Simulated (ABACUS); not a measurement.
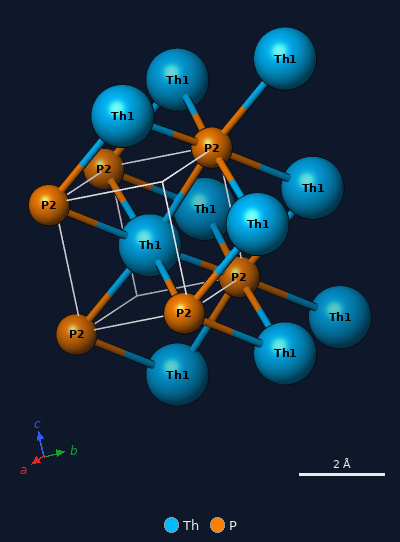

*The structure (ball-and-stick view of the cell of the calculation, seen slightly off an axis; bonded neighbours outside the cell are drawn too; atoms are numbered from 1 in the order of the input).*

## Tune calculation, with input and output: ThP (part 1 of 2)

System: ThP (P1, 2 atoms in the cell).
Method: Kohn-Sham DFT of a periodic cell, PBE, PseudoDojo NC SR 0.4.1 PBE standard, unnamed-code NC actinides, no spin polarisation (ABACUS 3.10.1).

The structure derives from an entry of the Crystallography Open Database. It belongs to a series of runs on one base structure; here: mixing_gg0: 0.

The input:
```
INPUT_PARAMETERS
suffix              ThP
calculation         scf
basis_type          lcao
pseudo_dir          ./
orbital_dir         ./
symmetry            1
dft_functional      pbe
ecutwfc             100
pseudo_rcut         10
nspin               1
nbands              18
ks_solver           genelpa
smearing_method     mv
smearing_sigma      0.00734986
scf_thr             1e-07
scf_nmax            60
mixing_type         broyden
mixing_beta         0.7
cal_force           1
cal_stress          1
out_mul             1
mixing_gg0          0
```

File STRU:
```
ATOMIC_SPECIES
Th 232.0377 Th.upf
P 30.9738 P.upf

NUMERICAL_ORBITAL
Th_confined-atom_8au_4s3p4d3f.orb
P_confined-atom_7au_3s3p2d1f.orb

LATTICE_CONSTANT
1.8897261246

LATTICE_VECTORS
0.0000000000 2.9120000000 2.9120000000
2.9120000000 0.0000000000 2.9120000000
2.9120000000 2.9120000000 0.0000000000

ATOMIC_POSITIONS
Direct

Th
0.0
1
0.5300470000 0.5065190000 0.4570990000 1 1 1

P
0.0
1
0.0517730000 -0.0243090000 0.0010140000 1 1 1
```

File KPT:
```
K_POINTS
0
Gamma
6 6 6 0 0 0
```

Run as:
```bash
OMP_NUM_THREADS=1 mpirun -np 4 abacus > log
```

What the program printed:
```
ABACUS v3.10.1

               Atomic-orbital Based Ab-initio Computation at UStc

 ------------------------------------------------------------------------------------

 READING GENERAL INFORMATION
                           global_out_dir = OUT.ThP/
                           global_in_card = INPUT
                               pseudo_dir = ./
                              orbital_dir = ./
                                    DSIZE = 4
                                    GSIZE = 1

 READING UNITCELL INFORMATION
                                    ntype = 2
                  lattice constant (Bohr) = 1.88973
              lattice constant (Angstrom) = 1

 READING ATOM TYPE 1
                               atom label = Th
                      L=0, number of zeta = 4
                      L=1, number of zeta = 3
                      L=2, number of zeta = 4
                      L=3, number of zeta = 3
             number of atom for this type = 1

 READING ATOM TYPE 2
                               atom label = P
                      L=0, number of zeta = 3
                      L=1, number of zeta = 3
                      L=2, number of zeta = 2
                      L=3, number of zeta = 1
             number of atom for this type = 1

                        TOTAL ATOM NUMBER = 2
DIRECT COORDINATES
    atom                   x                   y                   z     mag                  vx                  vy                  vz
taud_Th1            0.5300470000        0.5065190000        0.4570990000  0.0000        0.0000000000        0.0000000000        0.0000000000
taud_P1            0.0517730000        0.9756910000        0.0010140000  0.0000        0.0000000000        0.0000000000        0.0000000000

                          Volume (Bohr^3) = 333.273
                             Volume (A^3) = 49.386

 Lattice vectors: (Cartesian coordinate: in unit of a_0)
                   +0              +2.912              +2.912
               +2.912                  +0              +2.912
               +2.912              +2.912                  +0
 Reciprocal vectors: (Cartesian coordinate: in unit of 2 pi/a_0)
            -0.171703           +0.171703           +0.171703
            +0.171703           -0.171703           +0.171703
            +0.171703           +0.171703           -0.171703
 The esolver type has been set to : ksdft_lcao

                PAO radial cut off (Bohr) = 10

 Read in pseudopotential file is Th.upf
                     pseudopotential type = NC
          exchange-correlation functional = PBE
                 nonlocal core correction = 1
                        valence electrons = 22
                                     lmax = 3
                           number of zeta = 6
                     number of projectors = 8
                           L of projector = 0
                           L of projector = 0
                           L of projector = 1
                           L of projector = 1
                           L of projector = 2
                           L of projector = 2
                           L of projector = 3
                           L of projector = 3
                PAO radial cut off (Bohr) = 10

 Read in pseudopotential file is P.upf
                     pseudopotential type = NC
          exchange-correlation functional = PBE
                 nonlocal core correction = 1
                        valence electrons = 5
                                     lmax = 2
                           number of zeta = 2
                     number of projectors = 6
                           L of projector = 0
                           L of projector = 0
                           L of projector = 1
                           L of projector = 1
                           L of projector = 2
                           L of projector = 2
     initial pseudo atomic orbital number = 26

 SETUP THE ELECTRONS NUMBER
            electron number of element Th = 22
      total electron number of element Th = 22
             electron number of element P = 5
       total electron number of element P = 5
            AUTOSET number of electrons:  = 27
                           occupied bands = 14
                                   NLOCAL = 83
                                   NBANDS = 18
                                   NBANDS = 18
                                   NLOCAL = 83

%%%%%%%%%%%%%%%%%%%%%%%%%%%%%%%%%%%%%%%%%%%%%%%%%%%%%%%%%%%%%%%%%%%%%%%%%%%%%%%%%%%%%%%%%%%%%%%%%%%%%%%%%%
 Warning: the number of valence electrons in pseudopotential > 4 for Th: [Rn] 6d2 7s2
 Pseudopotentials with additional electrons can yield (more) accurate outcomes, but may be less efficient.
 If you're confident that your chosen pseudopotential is appropriate, you can safely ignore this warning.
%%%%%%%%%%%%%%%%%%%%%%%%%%%%%%%%%%%%%%%%%%%%%%%%%%%%%%%%%%%%%%%%%%%%%%%%%%%%%%%%%%%%%%%%%%%%%%%%%%%%%%%%%%

 SETUP THE PLANE WAVE BASIS
 energy cutoff for charge/potential (unit:Ry) = 400
            fft grid for charge/potential = [ 50, 50, 50 ]
                        fft grid division = [ 5, 5, 5 ]
        big fft grid for charge/potential = [ 10, 10, 10 ]
                                     nbxx = 300
                                     nrxx = 37500

 SETUP PLANE WAVES FOR CHARGE/POTENTIAL
                    number of plane waves = 45071
                         number of sticks = 1663

 PARALLEL PW FOR CHARGE/POTENTIAL
     PROC   COLUMNS(POT)             PW
        1            416          11269
        2            416          11269
        3            416          11268
        4            415          11265
 --------------- sum -------------------
        4           1663          45071
                            number of |g| = 411
                                  max |g| = 36.1744
                                  min |g| = 0.0884461

----------- Double Check Mixing Parameters Begin ------------
mixing_type: broyden
mixing_beta: 0.7
mixing_gg0: 0
mixing_gg0_min: 0.1
mixing_ndim: 8
----------- Double Check Mixing Parameters End ------------

 LATTICE VECTORS: (CARTESIAN COORDINATE: IN UNIT OF A0)
                   +0              +2.912              +2.912
               +2.912                  +0              +2.912
               +2.912              +2.912                  +0
                       right hand lattice = 1
                                   NORM_A = 4.11819
                                   NORM_B = 4.11819
                                   NORM_C = 4.11819
                           ALPHA (DEGREE) = 60
                           BETA  (DEGREE) = 60
                           GAMMA (DEGREE) = 60

 The lattice vectors have been changed (STRU_SIMPLE.cif)

(for optimal symmetric configuration:)
                             BRAVAIS TYPE = 3
                     BRAVAIS LATTICE NAME = 03. Cubic F (face-centered)
                                    ibrav = 3
                                    IBRAV = 3
                                  BRAVAIS = FACE CENTERED CUBIC
                       LATTICE CONSTANT A = 5.824
Original cell was already a primitive cell.
                        ROTATION MATRICES = 48
              PURE POINT GROUP OPERATIONS = 1
                   SPACE GROUP OPERATIONS = 1
                              POINT GROUP = C_1
               POINT GROUP IN SPACE GROUP = C_1

 SETUP K-POINTS
                                    nspin = 1
                   Input type of k points = Monkhorst-Pack(Gamma)
                                   nkstot = 216
                       right hand lattice = 1
(for reciprocal lattice: )
                             BRAVAIS TYPE = 2
                     BRAVAIS LATTICE NAME = 02. Cubic I (body-centered)
                                    ibrav = 2
                       right hand lattice = 1
(for k-lattice: )
                             BRAVAIS TYPE = 2
                     BRAVAIS LATTICE NAME = 02. Cubic I (body-centered)
                                    ibrav = 2
                       right hand lattice = 1
                        ROTATION MATRICES = 48
                               nkstot_ibz = 112
K-POINTS REDUCTION ACCORDING TO SYMMETRY
     IBZ    DIRECT_X    DIRECT_Y    DIRECT_Z  WEIGHT  ibz2bz
       1  0.00000000  0.00000000  0.00000000  0.0046       0
       2  0.16666667  0.00000000  0.00000000  0.0093       1
       3  0.33333333  0.00000000  0.00000000  0.0093       2
       4  0.50000000  0.00000000  0.00000000  0.0046       3
       5  0.00000000  0.16666667  0.00000000  0.0093       6
       6  0.16666667  0.16666667  0.00000000  0.0093       7
       7  0.33333333  0.16666667  0.00000000  0.0093       8
       8  0.50000000  0.16666667  0.00000000  0.0093       9
       9  0.33333333 -0.16666667  0.00000000  0.0093      10
      10 -0.16666667  0.16666667  0.00000000  0.0093      11
      11  0.00000000  0.33333333  0.00000000  0.0093      12
      12  0.16666667  0.33333333  0.00000000  0.0093      13
      13  0.33333333  0.33333333  0.00000000  0.0093      14
      14  0.50000000  0.33333333  0.00000000  0.0093      15
      15 -0.33333333  0.33333333  0.00000000  0.0093      16
      16 -0.16666667  0.33333333  0.00000000  0.0093      17
      17  0.00000000  0.50000000  0.00000000  0.0046      18
      18  0.16666667  0.50000000  0.00000000  0.0093      19
      19  0.33333333  0.50000000  0.00000000  0.0093      20
      20  0.50000000  0.50000000  0.00000000  0.0046      21
      21  0.00000000  0.00000000  0.16666667  0.0093      36
      22  0.16666667  0.00000000  0.16666667  0.0093      37
      23  0.33333333  0.00000000  0.16666667  0.0093      38
      24  0.50000000  0.00000000  0.16666667  0.0093      39
      25  0.33333333  0.00000000 -0.16666667  0.0093      40
      26 -0.16666667  0.00000000  0.16666667  0.0093      41
      27  0.00000000  0.16666667  0.16666667  0.0093      42
      28  0.16666667  0.16666667  0.16666667  0.0093      43
      29  0.33333333  0.16666667  0.16666667  0.0093      44
      30  0.50000000  0.16666667  0.16666667  0.0093      45
[... 82 further k points ...]

                               nkstot now = 112
[... K-POINTS DIRECT COORDINATES: 112 rows ...]

           k-point number in this process = 112
       minimum distributed K point number = 112
[... stars of the k points ...]

[... K-POINTS CARTESIAN COORDINATES: 112 rows ...]

[... K-POINTS DIRECT COORDINATES: 112 rows ...]

 SETUP PLANE WAVES FOR WAVE FUNCTIONS
     energy cutoff for wavefunc (unit:Ry) = 100
              fft grid for wave functions = [ 50, 50, 50 ]
                    number of plane waves = 6879
                         number of sticks = 475

 PARALLEL PW FOR WAVE FUNCTIONS
     PROC   COLUMNS(POT)             PW
        1            119           1721
        2            118           1718
        3            119           1720
        4            119           1720
 --------------- sum -------------------
        4            475           6879

 SET NONLOCAL PSEUDOPOTENTIAL PROJECTORS
 SET NONLOCAL PSEUDOPOTENTIAL PROJECTORS
 max number of nonlocal projetors among all species is 8

 -------------------------------------------
 SELF-CONSISTENT
 -------------------------------------------

 SETUP SEARCHING RADIUS FOR PROGRAM TO SEARCH ADJACENT ATOMS
                  longest orb rcut (Bohr) = 8
   longest nonlocal projector rcut (Bohr) = 2.18
                     search radius (Bohr) = 20.4
              searching radius is (Bohr)) = 20.4
         searching radius unit is (Bohr)) = 1.89
                         PeriodicBoundary = 1
                        Radius(unit:lat0) = 10.8
                                   glayer = [ 5, 5, 5 ]
                             glayer_minus = [ 4, 4, 4 ]

Find the coordinate range of the input atom(unit:lat0).
                                  min_tau = [ -20.5, -23.1, -20.3 ]
                                  max_tau = [ 26.1, 26.2, 26.3 ]
                                BoxNumber = [ 9, 9, 9 ]

 SETUP EXTENDED REAL SPACE GRID FOR GRID INTEGRATION
                          real space grid = [ 50, 50, 50 ]
                 big cell numbers in grid = [ 10, 10, 10 ]
             meshcell numbers in big cell = [ 5, 5, 5 ]
                        extended fft grid = [ 13, 13, 13 ]
                dimension of extened grid = [ 37, 37, 37 ]
                            UnitCellTotal = 125
              Atom number in sub-FFT-grid = 2
    Local orbitals number in sub-FFT-grid = 83
                                ParaV.nnr = 100746
                                 init_chg = atomic
```

Time and hardware: the ABACUS run behind this (2 atoms in its input) took 13 s of wall time on 4 MPI ranks of AMD EPYC 9R45 (Zen 5). The host was shared with other jobs.
